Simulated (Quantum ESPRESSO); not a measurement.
# Grüneisen parameters and expansion of PbSe (Fm-3m)

Which modes of PbSe drive its thermal expansion?

What experiment has found for this phase:
- heat capacity C_P per formula unit 50 J/mol/K near room temperature (given in “The role of ionized impurity scattering on the thermoelectric performances of rock salt AgPbmSnSe2+m”, 2016, arxiv:1604.03822)

Main program and level: Quantum ESPRESSO 7.5; DFT PBE, scalar-relativistic, plane waves, GBRV ultrasoft pseudopotentials.

**1. Starting point**

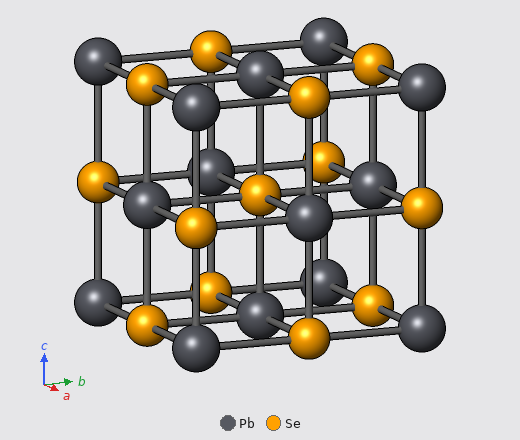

The cell as given, slightly off an axis (lead dark grey, selenium orange). This picture shows the conventional cell, with its axes. Some periodic images of atoms are drawn too.

**2. Probe on a coarse mesh**

Before spending time, one coarse run tells the gap and the pressure of the starting cell.

Input file probe.in:

```
&control
   calculation = 'scf'
   prefix = 'x'
   outdir = './tmp'
   pseudo_dir = './pseudo'
   tprnfor = .true.
   tstress = .true.
   verbosity = 'high'
/
&system
   ibrav = 0
   nat = 2
   ntyp = 2
   ecutwfc = 40.0
   ecutrho = 240.0
   occupations = 'smearing'
   smearing = 'gaussian'
   degauss = 0.01
/
&electrons
   conv_thr = 1.0d-07
   mixing_beta = 0.7
   electron_maxstep = 100
/
ATOMIC_SPECIES
 Pb    207.2000  Pb.upf
 Se     78.9710  Se.upf
CELL_PARAMETERS angstrom
     0.000000000    3.060650000    3.060650000
     3.060650000    0.000000000    3.060650000
     3.060650000    3.060650000    0.000000000
ATOMIC_POSITIONS crystal
 Pb     0.000000000   0.000000000   0.000000000
 Se     0.500000000   0.500000000   0.500000000
K_POINTS automatic
 6 6 6 0 0 0
```

Launch:

```
OMP_NUM_THREADS=1 mpirun -n 4 pw.x -nk 4 -in probe.in > probe.out
```

Output:

```text
Program PWSCF v.7.5

     This program is part of the open-source Quantum ESPRESSO suite
     for quantum simulation of materials; please cite
         "P. Giannozzi et al., J. Phys.:Condens. Matter 21 395502 (2009);
         "P. Giannozzi et al., J. Phys.:Condens. Matter 29 465901 (2017);
         "P. Giannozzi et al., J. Chem. Phys. 152 154105 (2020);
     in publications or presentations arising from this work. More details at

     Message from routine setup:
     using ibrav=0 with symmetry is DISCOURAGED, use correct ibrav instead

     G-vector sticks info
     --------------------
     sticks:   dense  smooth     PW     G-vecs:    dense   smooth      PW
     Sum        1111     745    223                24309    13323    2229

     Using Slab Decomposition

     bravais-lattice index     =            0
     lattice parameter (alat)  =       8.1795  a.u.
     unit-cell volume          =     386.9614 (a.u.)^3
     number of atoms/cell      =            2
     number of atomic types    =            2
     number of electrons       =        20.00
     number of Kohn-Sham states=           14
     kinetic-energy cutoff     =      40.0000  Ry
     charge density cutoff     =     240.0000  Ry
     scf convergence threshold =      1.0E-07
     mixing beta               =       0.7000
     number of iterations used =            8  plain     mixing
     Exchange-correlation= SLA  PW   PBE  PBE
                           (   1   4   3   4   0   0   0)

     celldm(1)=   8.179515  celldm(2)=   0.000000  celldm(3)=   0.000000
     celldm(4)=   0.000000  celldm(5)=   0.000000  celldm(6)=   0.000000

     crystal axes: (cart. coord. in units of alat)
               a(1) = (   0.000000   0.707107   0.707107 )
               a(2) = (   0.707107   0.000000   0.707107 )
               a(3) = (   0.707107   0.707107   0.000000 )

     reciprocal axes: (cart. coord. in units 2 pi/alat)
               b(1) = ( -0.707107  0.707107  0.707107 )
               b(2) = (  0.707107 -0.707107  0.707107 )
               b(3) = (  0.707107  0.707107 -0.707107 )

     PseudoPot. # 1 for Pb read from file:
     ./pseudo/Pb.upf
     Pseudo is Ultrasoft + core correction, Zval = 14.0
     Using radial grid of  899 points,  6 beta functions with:
                l(1) =   0
                l(2) =   0
                l(3) =   1
                l(4) =   1
                l(5) =   2
                l(6) =   2
     Q(r) pseudized with  6 coefficients,  rinner =    1.000   1.000   1.000
                                                       1.000   1.000

     PseudoPot. # 2 for Se read from file:
     ./pseudo/Se.upf
     Pseudo is Ultrasoft + core correction, Zval =  6.0
     Using radial grid of  877 points,  6 beta functions with:
                l(1) =   0
                l(2) =   0
                l(3) =   1
                l(4) =   1
                l(5) =   2
                l(6) =   2
     Q(r) pseudized with  8 coefficients,  rinner =    1.300   1.300   1.300
                                                       1.300   1.300

     atomic species   valence    mass     pseudopotential
     Pb               14.00   207.20000     Pb( 1.00)
     Se                6.00    78.97100     Se( 1.00)

     48 Sym. Ops., with inversion, found

                                    s                        frac. trans.

      isym =  1     identity

 cryst.   s( 1) = (     1          0          0      )
                  (     0          1          0      )
                  (     0          0          1      )

 cart.    s( 1) = (  1.0000000 -0.0000000  0.0000000 )
                  ( -0.0000000  1.0000000  0.0000000 )
                  ( -0.0000000  0.0000000  1.0000000 )

      isym =  2     180 deg rotation - cart. axis [0,0,1]

 cryst.   s( 2) = (     0          1         -1      )
                  (     1          0         -1      )
                  (     0          0         -1      )

 cart.    s( 2) = ( -1.0000000  0.0000000  0.0000000 )
                  (  0.0000000 -1.0000000  0.0000000 )
                  (  0.0000000 -0.0000000  1.0000000 )

      isym =  3     180 deg rotation - cart. axis [0,1,0]

 cryst.   s( 3) = (     0         -1          1      )
                  (     0         -1          0      )
                  (     1         -1          0      )

 cart.    s( 3) = ( -1.0000000 -0.0000000 -0.0000000 )
                  (  0.0000000  1.0000000 -0.0000000 )
                  (  0.0000000  0.0000000 -1.0000000 )

      isym =  4     180 deg rotation - cart. axis [1,0,0]

 cryst.   s( 4) = (    -1          0          0      )
                  (    -1          0          1      )
                  (    -1          1          0      )

 cart.    s( 4) = (  1.0000000  0.0000000 -0.0000000 )
                  ( -0.0000000 -1.0000000 -0.0000000 )
                  ( -0.0000000 -0.0000000 -1.0000000 )

      isym =  5     180 deg rotation - cart. axis [1,1,0]

 cryst.   s( 5) = (    -1          0          1      )
[...]
cart.    s( 5) = ( -0.0000000  1.0000000 -0.0000000 )
[...]
isym =  6     180 deg rotation - cart. axis [1,-1,0]

 cryst.   s( 6) = (     0         -1          0      )
[...]
cart.    s( 6) = (  0.0000000 -1.0000000 -0.0000000 )
[...]
isym =  7      90 deg rotation - cart. axis [0,0,-1]

 cryst.   s( 7) = (     0          1          0      )
[...]
cart.    s( 7) = (  0.0000000  1.0000000  0.0000000 )
[...]
isym =  8      90 deg rotation - cart. axis [0,0,1]

 cryst.   s( 8) = (     1          0         -1      )
[...]
cart.    s( 8) = ( -0.0000000 -1.0000000  0.0000000 )
[...]
isym =  9     180 deg rotation - cart. axis [1,0,1]

 cryst.   s( 9) = (    -1          1          0      )
[...]
cart.    s( 9) = (  0.0000000  0.0000000  1.0000000 )
[...]
isym = 10     180 deg rotation - cart. axis [-1,0,1]

 cryst.   s(10) = (     0          0         -1      )
[...]
cart.    s(10) = ( -0.0000000  0.0000000 -1.0000000 )
[...]
isym = 11      90 deg rotation - cart. axis [0,1,0]

 cryst.   s(11) = (     0          0          1      )
[...]
cart.    s(11) = ( -0.0000000 -0.0000000  1.0000000 )
[...]
isym = 12      90 deg rotation - cart. axis [0,-1,0]

 cryst.   s(12) = (     1         -1          0      )
[...]
5.9359   7.3519  10.2078  12.7603  12.7603  13.3962

     occupation numbers
     1.0000   1.0000   1.0000   1.0000   1.0000   1.0000   1.0000   1.0000
     1.0000   1.0000   0.0000   0.0000   0.0000   0.0000

          k = 0.3536 0.1179-0.1179 (  1651 PWs)   bands (ev):

    -8.6853  -8.6537  -8.6475  -8.6301  -8.6222  -4.7007   0.4344   5.7993
     5.8315   6.8308  10.1909  11.8509  12.0696  13.7370

     occupation numbers
     1.0000   1.0000   1.0000   1.0000   1.0000   1.0000   1.0000   1.0000
     1.0000   1.0000   0.0000   0.0000   0.0000   0.0000

          k =-0.2357-0.4714 0.4714 (  1653 PWs)   bands (ev):

    -8.6926  -8.6582  -8.6450  -8.6254  -8.6147  -4.2576  -0.3331   5.4174
     6.0811   6.7757  10.0209  10.9444  11.6451  15.1710

     occupation numbers
     1.0000   1.0000   1.0000   1.0000   1.0000   1.0000   1.0000   1.0000
     1.0000   1.0000   0.0000   0.0000   0.0000   0.0000

          k =-0.1179-0.3536 0.3536 (  1644 PWs)   bands (ev):

    -8.6801  -8.6624  -8.6424  -8.6247  -8.6238  -4.3771  -0.2060   5.0996
     6.6128   7.5184   9.3540  10.2438  12.1436  15.8531

     occupation numbers
     1.0000   1.0000   1.0000   1.0000   1.0000   1.0000   1.0000   1.0000
     1.0000   1.0000   0.0000   0.0000   0.0000   0.0000

          k = 0.0000-0.2357 0.2357 (  1646 PWs)   bands (ev):

[...]
occupation numbers
[...]
k = 0.4714 0.0000-0.0000 (  1668 PWs)   bands (ev):

[...]
occupation numbers
[...]
k =-0.1179-0.5893 0.5893 (  1662 PWs)   bands (ev):

[...]
occupation numbers
[...]
k =-0.0000-0.4714 0.4714 (  1668 PWs)   bands (ev):

[...]
occupation numbers
[...]
k =-0.7071 0.0000 0.0000 (  1660 PWs)   bands (ev):

    -8.7722  -8.6684  -8.6257  -8.6057  -8.6057  -3.9709   0.8046   3.2084
[...]
occupation numbers
     1.0000   1.0000   1.0000   1.0000   1.0000   1.0000   1.0000   1.0000
[...]
k =-0.2357-0.4714 0.7071 (  1657 PWs)   bands (ev):

    -8.7097  -8.6507  -8.6482  -8.6220  -8.6179  -4.2900   0.1123   4.7424
[...]
occupation numbers
     1.0000   1.0000   1.0000   1.0000   1.0000   1.0000   1.0000   1.0000
     1.0000   1.0000   0.0000   0.0000   0.0000   0.0000

          k =-0.1179-0.3536 0.5893 (  1652 PWs)   bands (ev):

    -8.7187  -8.6518  -8.6371  -8.6341  -8.6112  -4.0470  -0.0800   4.4148
     4.6289   7.3683   9.8285  12.4805  12.8629  15.7537

     occupation numbers
     1.0000   1.0000   1.0000   1.0000   1.0000   1.0000   1.0000   1.0000
     1.0000   1.0000   0.0000   0.0000   0.0000   0.0000

          k =-0.7071 0.2357 0.0000 (  1646 PWs)   bands (ev):

    -8.7464  -8.6534  -8.6390  -8.6221  -8.6057  -3.9493   0.3072   3.5647
     4.4159   6.5562  11.1455  12.5723  13.6827  14.7457

     occupation numbers
     1.0000   1.0000   1.0000   1.0000   1.0000   1.0000   1.0000   1.0000
     1.0000   1.0000   0.0000   0.0000   0.0000   0.0000

     the Fermi energy is     8.3362 ev

!    total energy              =    -207.84155062 Ry
     estimated scf accuracy    <       0.00000001 Ry
     smearing contrib. (-TS)   =      -0.00006429 Ry
     internal energy E=F+TS    =    -207.84148633 Ry

     The total energy is F=E-TS. E is the sum of the following terms:
     one-electron contribution =     -39.67598554 Ry
     hartree contribution      =      32.71990752 Ry
     xc contribution           =     -93.10460460 Ry
     ewald contribution        =    -107.78080371 Ry

     convergence has been achieved in   7 iterations

     negative rho (up, down):  1.509E-02 0.000E+00

     Forces acting on atoms (cartesian axes, Ry/au):

     atom    1 type  1   force =    -0.00000000    0.00000000    0.00000000
     atom    2 type  2   force =    -0.00000000   -0.00000000   -0.00000000
     The non-local contrib.  to forces
     atom    1 type  1   force =    -0.00000000   -0.00000000    0.00000000
     atom    2 type  2   force =     0.00000000    0.00000000   -0.00000000
     The ionic contribution  to forces
     atom    1 type  1   force =    -0.00000000   -0.00000000   -0.00000000
     atom    2 type  2   force =    -0.00000000    0.00000000   -0.00000000
     The local contribution  to forces
     atom    1 type  1   force =     0.00000000    0.00000000    0.00000000
     atom    2 type  2   force =     0.00000000    0.00000000    0.00000000
     The core correction contribution to forces
     atom    1 type  1   force =     0.00000000    0.00000000    0.00000000
     atom    2 type  2   force =     0.00000000    0.00000000    0.00000000
     The Hubbard contrib.    to forces
     atom    1 type  1   force =     0.00000000    0.00000000    0.00000000
     atom    2 type  2   force =     0.00000000    0.00000000    0.00000000
     The SCF correction term to forces
     atom    1 type  1   force =     0.00000000    0.00000000    0.00000000
     atom    2 type  2   force =    -0.00000000    0.00000000    0.00000000

     Total force =     0.000000     Total SCF correction =     0.000000

     Computing stress (Cartesian axis) and pressure

     negative rho (up, down):  1.509E-02 0.000E+00
          total   stress  (Ry/bohr**3)                   (kbar)     P=       22.69
   0.00015427  -0.00000000  -0.00000000           22.69       -0.00       -0.00
  -0.00000000   0.00015427   0.00000000           -0.00       22.69        0.00
  -0.00000000   0.00000000   0.00015427           -0.00        0.00       22.69

     kinetic stress (kbar)   8130.30      0.00     -0.00
                                0.00   8130.30     -0.00
                               -0.00     -0.00   8130.30

     local   stress (kbar)    -82.36     -0.00      0.00
                               -0.00    -82.36      0.00
                                0.00      0.00    -82.36

     nonloc. stress (kbar)   5740.29     -0.00     -0.00
                               -0.00   5740.29     -0.00
                               -0.00     -0.00   5740.29

     hartree stress (kbar)   4146.21      0.00      0.00
                                0.00   4146.21      0.00
                                0.00      0.00   4146.21

     exc-cor stress (kbar)  23558.61     -0.00      0.00
                               -0.00  23558.61     -0.00
                                0.00     -0.00  23558.61

     corecor stress (kbar) -27812.57     -0.00      0.00
                               -0.00 -27812.57     -0.00
                                0.00     -0.00 -27812.57

     ewald   stress (kbar) -13657.78      0.00      0.00
                                0.00 -13657.78      0.00
                                0.00      0.00 -13657.78

     hubbard stress (kbar)      0.00      0.00      0.00
                                0.00      0.00      0.00
                                0.00      0.00      0.00

     DFT-D   stress (kbar)      0.00      0.00      0.00
[...]
XDM     stress (kbar)      0.00      0.00      0.00
[...]
dft-nl  stress (kbar)      0.00      0.00      0.00
                                0.00      0.00      0.00
                                0.00      0.00      0.00

     TS-vdW  stress (kbar)      0.00      0.00      0.00
                                0.00      0.00      0.00
                                0.00      0.00      0.00

     MDB     stress (kbar)      0.00      0.00      0.00
                                0.00      0.00      0.00
                                0.00      0.00      0.00

     3D-RISM stress (kbar)      0.00      0.00      0.00
                                0.00      0.00      0.00
                                0.00      0.00      0.00

     Writing all to output data dir ./tmp/x.save/ :
     XML data file, charge density, pseudopotentials, collected wavefunctions

   JOB DONE.
```

It took 3.9 s on 4 MPI ranks of Arm Neoverse V1, shared host.

This step gave:

* volume per atom: 28.67 Å³
* pressure: 2.269 GPa
* gap on the k-mesh: 0.2954 eV

The start is under 2.3 GPa at this level and looks like an insulator or semiconductor on this mesh.

(Part 1 of 6 ends here.)

[Logs are printed without paths, hosts, clocks, repeated set-up lines and the standing remarks that a program may print on its own settings, such as how far it seeks lower states.]

[Hosts, paths, dates, database ids (printed as entryN), source tags and the programs' standing remarks are cut or masked in the printed files.]

[A step with changed settings may run another functional than the one named; its input shows which.]

[Pressures of single members of a volume series are the stress at the run's cutoff; with an incomplete basis they can lie off −dE/dV of the same runs, and they are not shown converged.]
